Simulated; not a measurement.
# CaIrSi₃: Eliashberg function

CaIrSi₃ (space group I4mm, No. 107); a = 4.171 Å and c = 9.833 Å. Computed with PBEsol: phonons by linear response on 4 × 4 × 4 wavevectors and couplings interpolated to a 20 × 20 × 20 mesh, at the computed lattice constants.

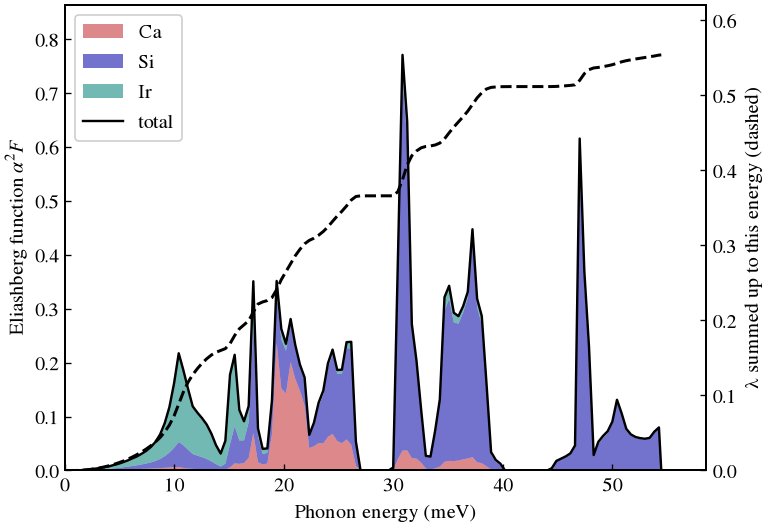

α²F counts the phonons at each energy, weighted by how strongly they scatter electrons at the Fermi level; λ is twice the integral of α²F(ω)/ω. The dashed line ends at λ = 0.55. Phonons under 20.7 meV supply half of it. Si accounts for 54 % of λ. The logarithmic mean of the phonon energies, weighted by the coupling, is 19.7 meV. With μ* = 0.1 for the Coulomb repulsion the Allen–Dynes formula turns these numbers into a superconducting transition near 4 K, an estimate that depends strongly on λ and μ*. Halving the mesh of the coupling within this run changes λ by 2 %, so it is settled no better than that.

Spin–orbit coupling is left out; with Ir in the crystal it can change these values noticeably.

The run (DFPT phonons and electron-phonon coupling, PBEsol, CaSi3Ir, 5 atoms, k-mesh 12×12×12, cutoff 420 eV, q-mesh 4×4×4, dense mesh 20×20×20) took 3.7 min on 1 × NVIDIA GB200 with 16 threads of Arm Neoverse V2, shared host.
